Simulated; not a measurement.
**GaLi− (doublet): the correlation ladder at distance Ga1–Li2 = 2.274 Å, aug-cc-pVDZ**

How much of the correlation energy of GaLi− (doublet) does each wave-function method recover here?

Computed with an electronic-structure code, Gaussian basis. Level: aug-cc-pVDZ, core rule «outside noble gas», up to 15 orbitals frozen.

To be run: UHF; CCSD(T) on ROHF; CCSD(T) on UHF; BCCD(T) on ROHF; CISD; CCSDT(Q) on ROHF; CCSDT(Q) on UHF; CASSCF and MRCISD+Q, 3 electrons in 3 orbitals; CASSCF and NEVPT2, 3 electrons in 3 orbitals; Full CI; Full CI in the symmetry of the determinant.

30 further runs of the same task are left out: 12 for a known fault of the program, 14 that didn't finish, 4 set aside as unsound or not needed.

### 1 The geometry

The geometry derives from a PBE0/def2-TZVPD stationary point (not a proven minimum). One bond is set to the value named and the two fragments are kept rigid. No spin-orbit coupling is included. The filled d shell of Ga may be among the frozen orbitals whatever the setting's name suggests; the logs give the count.

2 atoms, charge -1, spin multiplicity 2.

Atoms are counted from 1 here; the program's logs count them from 0.

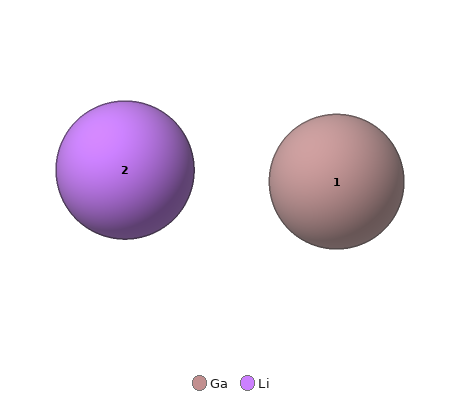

The structure; gallium pink, lithium purple; atoms are numbered from 1 in the order of the file.

In the tables R marks a restricted open-shell determinant and U an unrestricted one; 'pair' is the active space of 3 electrons in 3 orbitals; energies count from the table's Hartree-Fock row.

### 2 UHF

Contents of in.yaml:

```yaml
crystal:
  periodic: [false, false, false]
  atoms:
    - {symbol: Ga, position_ang: [0.000000, 0.000000, 0.000000]}
    - {symbol: Li, position_ang: [0.000000, 0.000000, 2.274000]}
basis:
  gaussian: {orbitals: aug-cc-pVDZ}
total_charge: -1
magnetization: {spin_polarized: true, initial_magnetization: 1}
hamiltonian: {xc: hf}
output: {orbitals: {seedname: orbitals}}
```

On the command line:

```
> dft run in.yaml --threads 1 --pin off --events-out ev --progress --plain --max-ram 2393MiB
```

What it wrote:

```text
Functional definition: HF
  name "HF"
  cite "Fock, Z. Phys. 61, 126 (1930) doi:10.1007/BF01340294"
  parent pbe
  exchange = exact_x
  correlation = 0
608 factors; integrals over basis functions are off by at most 5.9e-4 eV
mean field evaluation 1: about -52527.9700 eV, gradient 1.0e1 eV
mean field evaluation 2: about -52527.9331 eV, gradient 1.0e1 eV
mean field evaluation 4: about -52533.9204 eV, gradient 5.9e0 eV
mean field evaluation 8: about -52534.6676 eV, gradient 4.5e-1 eV
mean field evaluation 16: about -52535.2128 eV, gradient 1.0e-3 eV
mean field evaluation 32: about -52535.2258 eV, gradient 2.7e-5 eV
mean field evaluation 64: about -52531.4029 eV, gradient 7.2e0 eV
mean field evaluation 96: about -52535.0802 eV, gradient 7.5e-1 eV
mean field evaluation 128: about -52534.4204 eV, gradient 2.2e0 eV
mean field evaluation 160: about -52535.3962 eV, gradient 3.4e-1 eV
mean field evaluation 192: about -52534.8401 eV, gradient 5.3e-1 eV
mean field evaluation 224: about -52533.9602 eV, gradient 1.6e0 eV
mean field evaluation 256: about -52534.1904 eV, gradient 3.4e-1 eV
mean field evaluation 288: about -52534.0294 eV, gradient 3.9e0 eV
mean field evaluation 320: about -52533.7573 eV, gradient 6.0e-1 eV
mean field evaluation 352: about -52534.6197 eV, gradient 1.1e0 eV
mean field evaluation 384: about -52534.6144 eV, gradient 5.8e-4 eV
mean field evaluation 416: about -52534.4506 eV, gradient 3.7e-1 eV
mean field evaluation 448: about -52532.4450 eV, gradient 6.1e0 eV
mean field evaluation 480: about -52523.2095 eV, gradient 1.2e1 eV
mean field -52535.41841719 eV, -1930.6410170462 hartree, gradient 1.8e-6 eV, S^2 1.688489; 17 other end points of the search recorded, 0 dependent functions left out
reference -52535.41841719 eV, -1930.6410170462 hartree; 18, 17 occupied and 41, 42 virtual orbitals, 608 factors
Total energy: -52535.41841719 eV, -1930.6410170462 hartree
```

It took 9 s on 1 thread of Arm Neoverse V2, shared host.

From the report: ⟨S²⟩ of the determinant 1.688 (pure doublet: 0.75). The determinant is far from a pure spin state, so its energy mixes those of several spin states (harmless only where they are near-degenerate, as at dissociation).

### 3 CCSD(T) on ROHF

Contents of in.yaml:

```yaml
crystal:
  periodic: [false, false, false]
  atoms:
    - {symbol: Ga, position_ang: [0.000000, 0.000000, 0.000000]}
    - {symbol: Li, position_ang: [0.000000, 0.000000, 2.274000]}
basis:
  gaussian: {orbitals: aug-cc-pVDZ}
total_charge: -1
magnetization: {spin_polarized: false, initial_magnetization: 1}
correlation: {method: ccsd_t, electrons: outside_noble_gas}
output: {forces: true}
```

The command is unchanged.

What it wrote, shortened:

```text
Functional definition: HF
  name "HF"
  cite "Fock, Z. Phys. 61, 126 (1930) doi:10.1007/BF01340294"
  parent pbe
[...]
608 factors; integrals over basis functions are off by at most 5.9e-4 eV
[...]
mean field -52534.54422861 eV, -1930.6088912085 hartree, gradient 2.6e-6 eV, S^2 0.750000; 30 other end points of the search recorded, 0 dependent functions left out
[...]
determinant -52534.54422861 eV, -1930.6088912085 hartree, with singles and doubles -52537.11198839 eV, -1930.7032546399 hartree
determinant -52534.44942252 eV, -1930.6054071490 hartree, with singles and doubles -52536.59039877 eV, -1930.6840865746 hartree
determinant -52534.11424452 eV, -1930.5930895844 hartree, with singles and doubles -52536.48565136 eV, -1930.6802371786 hartree
determinant -52534.05656407 eV, -1930.5909698671 hartree, with singles and doubles -52536.47516138 eV, -1930.6798516790 hartree
[...]
determinant -52534.44942252 eV, -1930.6054071490 hartree, with singles and doubles -52536.58621181 eV, -1930.6839327067 hartree
unrestricted determinant -52535.41841719 eV, -1930.6410170462 hartree, S^2 1.6885
15 core orbitals not correlated: weight in the atoms' cores, before any rotation towards them, 1.000 or more for the frozen orbitals, at most 0.000 for the correlated occupied ones
reference -52534.54422861 eV, -1930.6088912085 hartree; 3, 2 occupied and 41, 42 virtual orbitals, 608 factors
second order -1.88104873 eV of doubles, -0.03785458 eV of singles
cycle   1  -2.55978411 eV  change    4.1e-7 eV  update   2.7e-6
[...]
cycle  13  -2.55978214 eV  change    2.1e-8 eV  update   8.4e-8
perturbative correction -0.16225414 eV, -0.0059627296 hartree
[...]
Total energy: -52537.26626489 eV, -1930.7089241967 hartree
Atom 0 at     0.000000     0.000000     0.000000 Å, force     0.000000    -0.000000    -1.960251 eV/Å
Atom 1 at     0.000000     0.000000     2.274000 Å, force    -0.000000     0.000000     1.960251 eV/Å
Dipole moment:     0.000000    -0.000000    -1.332815 e Å
```

Run time: 39 s. Hardware: 1 thread of Arm Neoverse V2, shared host.

From the report: correlation -2.7220 eV; T1 0.080; largest double amplitude 0.11.

### 4 CCSD(T) on UHF

in.yaml, as its differences from that of step 3:

```diff
@@ -8,3 +8,3 @@
 total_charge: -1
-magnetization: {spin_polarized: false, initial_magnetization: 1}
+magnetization: {spin_polarized: true, initial_magnetization: 1}
 correlation: {method: ccsd_t, electrons: outside_noble_gas}
```

Launched as before.

What it wrote, shortened:

```text
Functional definition: HF
  name "HF"
  cite "Fock, Z. Phys. 61, 126 (1930) doi:10.1007/BF01340294"
  parent pbe
[...]
608 factors; integrals over basis functions are off by at most 5.9e-4 eV
[...]
mean field -52535.41841719 eV, -1930.6410170462 hartree, gradient 1.8e-6 eV, S^2 1.688489; 36 other end points of the search recorded, 0 dependent functions left out
determinant -52535.41841719 eV, -1930.6410170462 hartree, with singles and doubles -52537.14056266 eV, -1930.7043047248 hartree
determinant -52535.22582663 eV, -1930.6339394737 hartree, with singles and doubles -52536.93766281 eV, -1930.6968482929 hartree
determinant -52535.21280683 eV, -1930.6334610047 hartree, with singles and doubles -52536.98922294 eV, -1930.6987430926 hartree
determinant -52534.99736498 eV, -1930.6255436628 hartree, with singles and doubles -52536.86406557 eV, -1930.6941436440 hartree
[...]
determinant -52534.61437266 eV, -1930.6114689547 hartree, with singles and doubles -52537.10586784 eV, -1930.7030297136 hartree
15 core orbitals not correlated: weight in the atoms' cores, before any rotation towards them, 1.000 or more for the frozen orbitals, at most 0.000 for the correlated occupied ones
reference -52535.41841719 eV, -1930.6410170462 hartree; 3, 2 occupied and 41, 42 virtual orbitals, 608 factors
second order -1.18847065 eV of doubles, -0.00000000 eV of singles
cycle   1  -1.73809366 eV  change    1.2e-6 eV  update   5.8e-6
[...]
cycle  12  -1.73808062 eV  change   -3.7e-8 eV  update   8.1e-8
perturbative correction -0.07974156 eV, -0.0029304483 hartree
[...]
Total energy: -52537.23623938 eV, -1930.7078207793 hartree
Atom 0 at     0.000000     0.000000     0.000000 Å, force    -0.000000    -0.000000    -1.953946 eV/Å
Atom 1 at     0.000000     0.000000     2.274000 Å, force     0.000000     0.000000     1.953946 eV/Å
Dipole moment:    -0.000000     0.000000    -1.411121 e Å
```

Run time: 41 s. Hardware: 1 thread of Arm Neoverse V2, shared host.

From the report: ⟨S²⟩ of the determinant 1.688 (pure doublet: 0.75); correlation -1.8178 eV; T1 0.082; largest double amplitude 0.07. The determinant is far from a pure spin state, so its energy mixes those of several spin states (harmless only where they are near-degenerate, as at dissociation).

### 5 BCCD(T) on ROHF

Contents of in.yaml:

```yaml
crystal:
  periodic: [false, false, false]
  atoms:
    - {symbol: Ga, position_ang: [0.000000, 0.000000, 0.000000]}
    - {symbol: Li, position_ang: [0.000000, 0.000000, 2.274000]}
basis:
  gaussian: {orbitals: aug-cc-pVDZ}
total_charge: -1
magnetization: {spin_polarized: false, initial_magnetization: 1}
correlation: {method: bccd_t, electrons: outside_noble_gas}
```

Launched as before.

What it wrote, shortened:

```text
Functional definition: HF
  name "HF"
  cite "Fock, Z. Phys. 61, 126 (1930) doi:10.1007/BF01340294"
  parent pbe
[...]
608 factors; integrals over basis functions are off by at most 5.9e-4 eV
[...]
mean field -52534.54422861 eV, -1930.6088912085 hartree, gradient 2.6e-6 eV, S^2 0.750000; 30 other end points of the search recorded, 0 dependent functions left out
[...]
determinant -52534.54422861 eV, -1930.6088912085 hartree, with singles and doubles -52537.11198839 eV, -1930.7032546399 hartree
determinant -52534.44942252 eV, -1930.6054071490 hartree, with singles and doubles -52536.59039877 eV, -1930.6840865746 hartree
determinant -52534.11424452 eV, -1930.5930895844 hartree, with singles and doubles -52536.48565136 eV, -1930.6802371786 hartree
determinant -52534.05656407 eV, -1930.5909698671 hartree, with singles and doubles -52536.47516138 eV, -1930.6798516790 hartree
[...]
determinant -52533.85996944 eV, -1930.5837451477 hartree, with singles and doubles -52536.31010915 eV, -1930.6737861213 hartree
determinant -52534.54422861 eV, -1930.6088912085 hartree, with singles and doubles -52537.10401314 eV, -1930.7029615547 hartree
determinant -52534.44942252 eV, -1930.6054071490 hartree, with singles and doubles -52536.58621181 eV, -1930.6839327067 hartree
unrestricted determinant -52535.41841719 eV, -1930.6410170462 hartree, S^2 1.6885
15 core orbitals not correlated: weight in the atoms' cores, before any rotation towards them, 1.000 or more for the frozen orbitals, at most 0.000 for the correlated occupied ones
reference -52534.54422861 eV, -1930.6088912085 hartree; 3, 2 occupied and 41, 42 virtual orbitals, 608 factors
second order -1.88104873 eV of doubles, -0.03785458 eV of singles
cycle   1  -2.57944556 eV  change   -2.0e-2 eV  update   2.6e-2
[...]
cycle  22  -2.60322529 eV  change    5.8e-7 eV  update   4.9e-6
perturbative correction -0.09828745 eV, -0.0036119970 hartree
Total energy: -52537.24574135 eV, -1930.7081699705 hartree
```

Run time: 36 s. Hardware: 1 thread of Arm Neoverse V2, shared host.

From the report: correlation -2.7015 eV; largest double amplitude 0.08.

### 6 CISD

in.yaml, as its differences from that of step 5:

```diff
@@ -9,2 +9,2 @@
 magnetization: {spin_polarized: false, initial_magnetization: 1}
-correlation: {method: bccd_t, electrons: outside_noble_gas}
+correlation: {active_space: {ras: {orbitals: [2, 1, 41], electrons: 5, max_holes: 2, max_particles: 2}, fixed_orbitals: true}}
```

The command is unchanged.

What it wrote, shortened:

```text
Functional definition: HF
  name "HF"
  cite "Fock, Z. Phys. 61, 126 (1930) doi:10.1007/BF01340294"
  parent pbe
[...]
608 factors; integrals over basis functions are off by at most 5.9e-4 eV
[...]
mean field -52534.54422861 eV, -1930.6088912085 hartree, gradient 2.6e-6 eV, S^2 0.750000; 20 other end points of the search recorded, 0 dependent functions left out
reference -52534.54422861 eV, -1930.6088912085 hartree; 18, 17 occupied and 41, 42 virtual orbitals, 608 factors
state -52536.93824660 eV, -1930.6968697466 hartree
Total energy: -52536.93824660 eV, -1930.6968697466 hartree
```

It took 7 s on 1 thread of Arm Neoverse V2, shared host.

From the report: 5,420 determinants.

### 7 CCSDT(Q) on ROHF

in.yaml, as its differences from that of step 6:

```diff
@@ -9,2 +9,2 @@
 magnetization: {spin_polarized: false, initial_magnetization: 1}
-correlation: {active_space: {ras: {orbitals: [2, 1, 41], electrons: 5, max_holes: 2, max_particles: 2}, fixed_orbitals: true}}
+correlation: {method: ccsdt_q, electrons: outside_noble_gas}
```

The command is unchanged.

What it wrote, shortened:

```text
Functional definition: HF
  name "HF"
  cite "Fock, Z. Phys. 61, 126 (1930) doi:10.1007/BF01340294"
  parent pbe
[...]
993 factors; integrals over basis functions are off by at most 1.4e-7 eV
[...]
mean field -52534.54423227 eV, -1930.6088913428 hartree, gradient 1.8e-6 eV, S^2 0.750000; 28 other end points of the search recorded, 0 dependent functions left out
[...]
determinant -52534.54423227 eV, -1930.6088913428 hartree, with singles and doubles -52537.11199537 eV, -1930.7032548965 hartree
determinant -52534.44942483 eV, -1930.6054072336 hartree, with singles and doubles -52536.59040451 eV, -1930.6840867858 hartree
determinant -52534.11424972 eV, -1930.5930897754 hartree, with singles and doubles -52536.48565706 eV, -1930.6802373878 hartree
determinant -52534.05656934 eV, -1930.5909700608 hartree, with singles and doubles -52536.47519104 eV, -1930.6798527688 hartree
[...]
determinant -52533.85997083 eV, -1930.5837451990 hartree, with singles and doubles -52536.30991063 eV, -1930.6737788257 hartree
determinant -52534.54423227 eV, -1930.6088913428 hartree, with singles and doubles -52537.10401776 eV, -1930.7029617244 hartree
determinant -52534.44942483 eV, -1930.6054072336 hartree, with singles and doubles -52536.58621630 eV, -1930.6839328720 hartree
[...]
unrestricted determinant -52535.41842232 eV, -1930.6410172348 hartree, S^2 1.6885
15 core orbitals not correlated: weight in the atoms' cores, before any rotation towards them, 1.000 or more for the frozen orbitals, at most 0.000 for the correlated occupied ones
reference -52534.54423227 eV, -1930.6088913428 hartree; 3, 2 occupied and 41, 42 virtual orbitals, 993 factors
second order -1.88105328 eV of doubles, -0.03785458 eV of singles
cycle   1  -2.29082841 eV  change   -3.7e-1 eV  update   1.1e-1
[...]
cycle  37  -2.76242845 eV  change    2.5e-7 eV  update   5.8e-7
perturbative correction -0.01739097 eV, -0.0006391063 hartree
Total energy: -52537.32405168 eV, -1930.7110478221 hartree
```

Run time: 62 s. Hardware: 1 thread of Arm Neoverse V2, shared host; peak memory 0.28 GiB.

From the report: correlation -2.7798 eV; T1 0.060; largest double amplitude 0.13.

### 8 CCSDT(Q) on UHF

in.yaml, as its differences from that of step 7:

```diff
@@ -8,3 +8,3 @@
 total_charge: -1
-magnetization: {spin_polarized: false, initial_magnetization: 1}
+magnetization: {spin_polarized: true, initial_magnetization: 1}
 correlation: {method: ccsdt_q, electrons: outside_noble_gas}
```

Launched as before.

What it wrote, shortened:

```text
Functional definition: HF
  name "HF"
  cite "Fock, Z. Phys. 61, 126 (1930) doi:10.1007/BF01340294"
  parent pbe
[...]
993 factors; integrals over basis functions are off by at most 1.4e-7 eV
[...]
mean field -52535.41842232 eV, -1930.6410172348 hartree, gradient 1.3e-6 eV, S^2 1.688489; 41 other end points of the search recorded, 0 dependent functions left out
determinant -52535.41842232 eV, -1930.6410172348 hartree, with singles and doubles -52537.14205705 eV, -1930.7043596426 hartree
determinant -52535.22583203 eV, -1930.6339396720 hartree, with singles and doubles -52536.93758203 eV, -1930.6968453242 hartree
determinant -52535.21281157 eV, -1930.6334611789 hartree, with singles and doubles -52536.99270813 eV, -1930.6988711711 hartree
determinant -52534.99737068 eV, -1930.6255438723 hartree, with singles and doubles -52536.86593614 eV, -1930.6942123863 hartree
[...]
determinant -52534.45917804 eV, -1930.6057656574 hartree, with singles and doubles -52536.58723713 eV, -1930.6839703867 hartree
determinant -52534.61437649 eV, -1930.6114690953 hartree, with singles and doubles -52537.11177461 eV, -1930.7032467835 hartree
determinant -52534.61437649 eV, -1930.6114690953 hartree, with singles and doubles -52537.10587591 eV, -1930.7030300102 hartree
15 core orbitals not correlated: weight in the atoms' cores, before any rotation towards them, 1.000 or more for the frozen orbitals, at most 0.000 for the correlated occupied ones
reference -52535.41842232 eV, -1930.6410172348 hartree; 3, 2 occupied and 41, 42 virtual orbitals, 993 factors
second order -1.18847164 eV of doubles, -0.00000000 eV of singles
cycle   1  -1.50513999 eV  change   -3.2e-1 eV  update   7.6e-2
[...]
cycle  12  -1.89204876 eV  change   -1.4e-7 eV  update   1.4e-7
perturbative correction -0.01299924 eV, -0.0004777132 hartree
Total energy: -52537.32347032 eV, -1930.7110264576 hartree
```

It took 95 s on 1 thread of Arm Neoverse V2, shared host; peak memory 0.26 GiB.

From the report: ⟨S²⟩ of the determinant 1.688 (pure doublet: 0.75); correlation -1.9050 eV; T1 0.141; largest double amplitude 0.22. The determinant is far from a pure spin state, so its energy mixes those of several spin states (harmless only where they are near-degenerate, as at dissociation).

### 9 CASSCF and MRCISD+Q, 3 electrons in 3 orbitals

Contents of in.yaml:

```yaml
crystal:
  periodic: [false, false, false]
  atoms:
    - {symbol: Ga, position_ang: [0.000000, 0.000000, 0.000000]}
    - {symbol: Li, position_ang: [0.000000, 0.000000, 2.274000]}
basis:
  gaussian: {orbitals: aug-cc-pVDZ}
total_charge: -1
magnetization: {spin_polarized: false, initial_magnetization: 1}
correlation: {method: fic_mrcisd_q, electrons: outside_noble_gas, active_space: {window: {electrons: 3, orbitals: 3}}}
```

Launched as before.

What it wrote, shortened:

```text
Functional definition: HF
  name "HF"
  cite "Fock, Z. Phys. 61, 126 (1930) doi:10.1007/BF01340294"
  parent pbe
[...]
608 factors; integrals over basis functions are off by at most 5.9e-4 eV
[...]
mean field -52534.54422861 eV, -1930.6088912085 hartree, gradient 2.6e-6 eV, S^2 0.750000; 20 other end points of the search recorded, 0 dependent functions left out
reference -52534.54422861 eV, -1930.6088912085 hartree; 18, 17 occupied and 41, 42 virtual orbitals, 608 factors
state -52535.38276199 eV, -1930.6397067419 hartree
contracted CI cycle   1: correlation 0.00000000 eV, 0.0000000000 hartree, residual 6.49e0 eV
contracted CI cycle   2: correlation -1.65296746 eV, -0.0607454337 hartree, residual 1.16e0 eV
contracted CI cycle   3: correlation -1.72385242 eV, -0.0633504078 hartree, residual 4.13e-1 eV
[...]
contracted CI cycle  13: correlation -1.73773275 eV, -0.0638605008 hartree, residual 1.98e-2 eV
contracted CI cycle  14: correlation -1.73775477 eV, -0.0638613099 hartree, residual 1.09e-2 eV
contracted CI cycle  15: correlation -1.73776133 eV, -0.0638615508 hartree, residual 6.09e-3 eV
contracted CI cycle  16: correlation -1.73776349 eV, -0.0638616302 hartree, residual 3.54e-3 eV
contracted CI cycle  17: correlation -1.73776431 eV, -0.0638616605 hartree, residual 2.36e-3 eV
contracted CI cycle  18: correlation -1.73776470 eV, -0.0638616748 hartree, residual 1.66e-3 eV
contracted CI cycle  19: correlation -1.73776488 eV, -0.0638616815 hartree, residual 1.08e-3 eV
contracted CI cycle  20: correlation -1.73776495 eV, -0.0638616841 hartree, residual 6.55e-4 eV
state -52534.78060991 eV, -1930.6175780609 hartree; corrected -52536.76573941 eV, -1930.6905302245 hartree
state -52535.38276199 eV, -1930.6397067419 hartree; corrected -52537.28341450 eV, -1930.7095544333 hartree
Total energy: -52537.28341450 eV, -1930.7095544333 hartree
```

It took 13 s on 1 thread of Arm Neoverse V2, shared host.

From the report: 5 determinants; active occupations 1.47, 1.00, 0.53.

### 10 CASSCF and NEVPT2, 3 electrons in 3 orbitals

in.yaml, as its differences from that of step 9:

```diff
@@ -9,2 +9,2 @@
 magnetization: {spin_polarized: false, initial_magnetization: 1}
-correlation: {method: fic_mrcisd_q, electrons: outside_noble_gas, active_space: {window: {electrons: 3, orbitals: 3}}}
+correlation: {method: sc_nevpt2, electrons: outside_noble_gas, active_space: {window: {electrons: 3, orbitals: 3}}}
```

Same command.

What it wrote, shortened:

```text
Functional definition: HF
  name "HF"
  cite "Fock, Z. Phys. 61, 126 (1930) doi:10.1007/BF01340294"
  parent pbe
[...]
608 factors; integrals over basis functions are off by at most 5.9e-4 eV
[...]
mean field -52534.54422861 eV, -1930.6088912085 hartree, gradient 2.6e-6 eV, S^2 0.750000; 20 other end points of the search recorded, 0 dependent functions left out
reference -52534.54422861 eV, -1930.6088912085 hartree; 18, 17 occupied and 41, 42 virtual orbitals, 608 factors
state -52535.38276199 eV, -1930.6397067419 hartree
state -52535.38276199 eV, -1930.6397067419 hartree; corrected -52536.69456881 eV, -1930.6879147534 hartree
state -52534.78060991 eV, -1930.6175780609 hartree
state -52534.78060991 eV, -1930.6175780609 hartree; corrected -52535.91821763 eV, -1930.6593843736 hartree
state -52535.38276199 eV, -1930.6397067419 hartree; corrected -52536.69456881 eV, -1930.6879147534 hartree
Total energy: -52536.69456881 eV, -1930.6879147534 hartree
```

Run time: 12 s. Hardware: 1 thread of Arm Neoverse V2, shared host.

From the report: 5 determinants; active occupations 1.47, 1.00, 0.53.

(Part 1 of 2 ends here.)
